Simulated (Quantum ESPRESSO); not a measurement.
## GdCu: exchange couplings by hand from total energies

Aim: get Heisenberg couplings of GdCu from the energies of collinear orders, with pencil and paper, and test them on an order left out of the fit.

Program: Quantum ESPRESSO 7.5. Level of theory: PBE with U = 7.5 eV on Gd f (atomic projectors); plane waves with SSSP 1.3 efficiency PBE potentials, no spin-orbit coupling. Results are calculated unless marked as measured.

### 1. Set-up

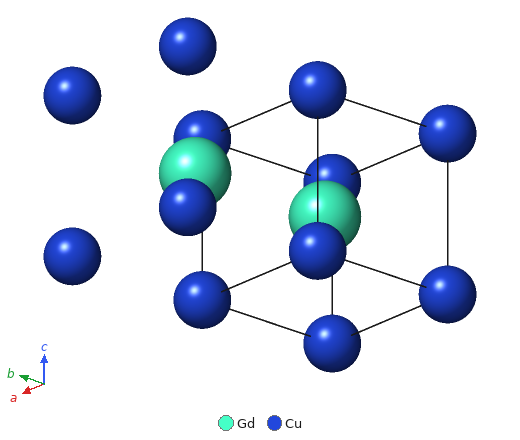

Start, viewed from a free direction; gadolinium teal, copper blue. 1×2×1 cells are drawn. Some periodic images of atoms are drawn too.

The cell comes from the Crystallography Open Database.

### 2. The parallel order

All energies count from this run.

pw.in reads:

```
&CONTROL
  calculation = 'scf'
  prefix = 'pwscf'
  outdir = './tmp'
  pseudo_dir = './pseudo'
  disk_io = 'nowf'
/
&SYSTEM
  ibrav = 0
  celldm(1) = 8
  nat = 2
  ntyp = 2
  ecutwfc = 55
  ecutrho = 440
  nbnd = 25
  occupations = 'smearing'
  smearing = 'fd'
  degauss = 0.00999582
  nspin = 2
  starting_magnetization(1) = 0.3889
  starting_magnetization(2) = 0
/
&ELECTRONS
  conv_thr = 4d-09
  electron_maxstep = 150
  mixing_beta = 0.3
/
ATOMIC_SPECIES
Gd    157.2500 Gd.paw.z_18.atompaw.wentzcovitch.v1.2.upf
Cu     63.5460 Cu.paw.z_11.ld1.psl.v1.0.0-low.upf
CELL_PARAMETERS alat
   0.8272276110549    0.0000000000000    0.0000000000000
   0.0000000000000    0.8272276110549    0.0000000000000
   0.0000000000000    0.0000000000000    0.8272276110549
ATOMIC_POSITIONS crystal
Gd      0.5000000000    0.5000000000    0.5000000000
Cu      0.0000000000    0.0000000000    0.0000000000
K_POINTS automatic
8 8 8 0 0 0
HUBBARD {atomic}
U Gd-4f 7.5000
```

Launch:

```
$ OMP_NUM_THREADS=1 mpirun -n 4 pw.x -nk 4 -in pw.in > pw.out
```

What it wrote:

```text
Program PWSCF v.7.5 starts
     [... lines left out ...]
     number of atoms/cell      =            2
     [... lines left out ...]
     number of electrons       =        29.00
     number of Kohn-Sham states=           25
     kinetic-energy cutoff     =      55.0000  Ry
     charge density cutoff     =     440.0000  Ry
     scf convergence threshold =      4.0E-09
     [... lines left out ...]
     48 Sym. Ops., with inversion, found
     [... lines left out ...]
     number of k points=    35  Fermi-Dirac smearing, width (Ry)=  0.0100
     [... lines left out ...]
     iteration # 12     ecut=    55.00 Ry     beta= 0.30
     [... lines left out ...]
     Magnetic moment per site  (integrated on atomic sphere of radius R)
     atom   1 (R=0.296)  charge= 15.6215  magn=  7.1755
     atom   2 (R=0.296)  charge= 10.5861  magn=  0.0168
     [... lines left out ...]
     Tr[ns(  1)] (up, down, total) =   7.00312  0.01541  7.01853
     [... lines left out ...]
     the Fermi energy is    13.0486 ev
!    total energy              =    -897.11871984 Ry
     [... lines left out ...]
     estimated scf accuracy    <          1.1E-09 Ry
     smearing contrib. (-TS)   =      -0.00760843 Ry
     [... lines left out ...]
     total magnetization       =     7.42 Bohr mag/cell
     absolute magnetization    =     7.45 Bohr mag/cell
     convergence has been achieved in  12 iterations
   JOB DONE.
```

The job ended after 24 s (4 MPI ranks of Intel Xeon Platinum 8488C (Sapphire Rapids), shared host; peak memory 0.95 GiB).

Spin moment in the atom's sphere by atom:

| atom | spin moment in the atom's sphere (μB) |
| --- | --- |
| Gd1 | 7.18 |
| Cu2 | 0.02 |

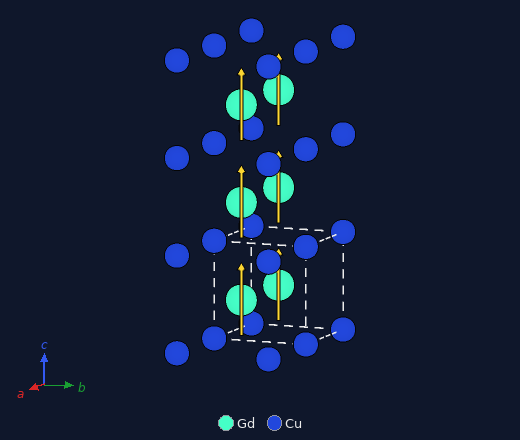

Spin moment in the atom's sphere as arrows, the longest 7.18 μB. Up and down stand for the sign. Arrows give size and sign along the axis of quantisation, drawn up and down the page. 2×1×3 cells are drawn. Some periodic images of atoms are drawn too.

This step gave:

```yaml
smearing_term_ts: 0.1035 eV
magnetization: 7.425 μB
absolute_magnetization: 7.445 μB
final_state: ferromagnetic
```

### 3. The orders used for the fit

The other orders were run with the same settings, on meshes that hold the same points. Free energies are divided by the number of Gd atoms; q is in fractions of the reciprocal vectors of the first run's cell.

| order | atoms | mesh | free energy (eV) | eV per Gd | largest moment (μB) |
| --- | --- | --- | --- | --- | --- |
| F + | 2 | 8×8×8 | -12205.9220 | -12205.9220 | 7.18 |
| AF q=(0,1/2,1/2) +- | 4 | 8×4×8 | -24411.8569 | -12205.9285 | 7.18 |
| AF q=(1/2,1/2,1/2) +- | 4 | 4×8×8 | -24411.8012 | -12205.9006 | 7.11 |

### 4. Counting neighbours

With E = −Σ J e_i·e_j over ordered pairs of unit vectors, turning a neighbour from parallel to opposed costs 2J a Gd atom. So an order lies 2 Σ n J over the parallel one, n being the opposed neighbours in each shell.

| shell | distance (Å) | neighbours | opposed in AF q=(0,1/2,1/2) +- | opposed in AF q=(1/2,1/2,1/2) +- | opposed in AF q=(0,0,1/2) +- |
| --- | --- | --- | --- | --- | --- |
| J1 | 3.50 | 6 | 4 | 6 | 2 |
| J2 | 4.95 | 12 | 8 | 0 | 8 |
| J3 | 6.07 | 8 | 0 | 8 | 8 |

Only J1 and J2 are kept.

### 5. Solving

```
2 × 4 × J1 + 2 × 8 × J2 = -6.5 meV    (AF q=(0,1/2,1/2) +-)
2 × 6 × J1 = +21.4 meV    (AF q=(1/2,1/2,1/2) +-)
J1 = +1.78 meV
J2 = -1.30 meV
```

### 6. The test

The couplings now give the orders that were left out:

```
2 × 2 × (+1.78) + 2 × 8 × (-1.30) = -13.7 meV    (AF q=(0,0,1/2) +-)
```

The runs themselves:

| order | atoms | mesh | free energy (eV) | eV per Gd | largest moment (μB) | over the parallel order (meV) | foretold (meV) |
| --- | --- | --- | --- | --- | --- | --- | --- |
| AF q=(0,0,1/2) +- | 4 | 8×8×4 | -24411.8346 | -12205.9173 | 7.16 | +4.7 | -13.7 |

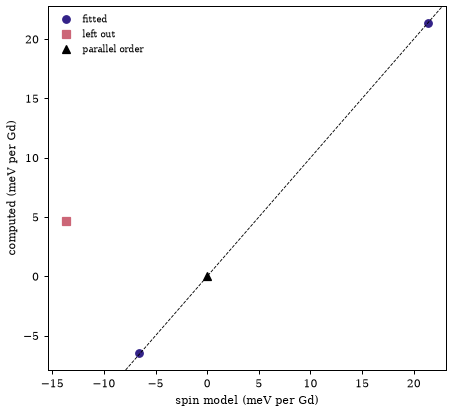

Computed energies of the orders against the model; the dashed line marks agreement.

### 7. Results

```json
{
  "J1 (Gd–Gd at 3.50 Å)": "1.78 meV",
  "J2 (Gd–Gd at 4.95 Å)": "-1.3 meV",
  "largest miss on the orders left out": "18 meV"
}
```

What this shows: The model misses the order left out by 18 meV, 86 % of the largest energy difference, so it fails: these couplings alone don't describe the crystal. The largest moment changes by 1.0 % between the orders. Shells that were dropped are folded into the couplings or show in the miss. The smearing terms TS of the orders run from 84 to 104 meV a seeded atom, so the differences would change at a smaller width: an order with a larger TS is lowered more by the smearing. The 4f shell is half filled, so the spin-only picture is fair. Energies are free energies at an electronic temperature of 1580 K, which lowers moments and differences where the moments are itinerant.

[Logs and program files are shortened in this print: banners, set-up blocks, solver, clock and traceback lines can be left out without a mark of their own.]

[Logs are printed without paths, hosts, clocks, repeated set-up lines and the standing remarks that a program may print on its own settings, such as how far it seeks lower states.]

[Hosts, paths, dates, database ids (printed as entryN), source tags and the programs' standing remarks are cut or masked in the printed files.]

[Where a cell is said to come from a database of computed structures, the database is the Materials Project.]
